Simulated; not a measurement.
# Heat capacity of MgTe from its phonons

MgTe, cubic, space group Fm3̄m (No. 225), a = 5.846 Å. The phonons behind the curve were computed with LDA by density-functional perturbation theory on 3 × 3 × 3 wavevectors (a plane-wave cutoff of 420 eV and 12 × 12 × 12 k-points), at the computed lattice constants.

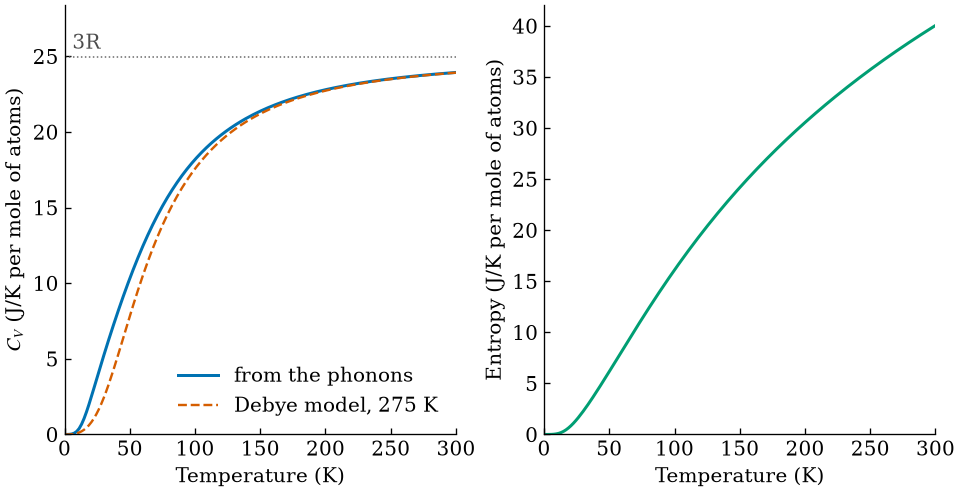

At 300 K the heat capacity is 23.9 J/K per mole of atoms, 96 % of the classical 3R = 24.9. Half of 3R is reached at 60 K and 90 % at 184 K. The highest phonon frequency is 286 cm⁻¹, which corresponds to 411 K: far below that temperature the stiffest modes are hardly excited. The dashed line is a Debye model with 275 K, taken from the second moment of the spectrum. It departs most near 36 K, where it is 3.0 J/K lower than the sum over the computed modes. The vibrational entropy at 300 K is 40.0 J/K per mole of atoms. All of this is harmonic, at constant volume.

This is not the usual form of MgTe, which has the space group P6₃mc.

The run (DFPT phonons, LDA, MgTe, 2 atoms, k-mesh 12×12×12, cutoff 420 eV, q-mesh 3×3×3) took 1.7 min on 2 threads of AMD EPYC 9R45 (Zen 5), shared host.
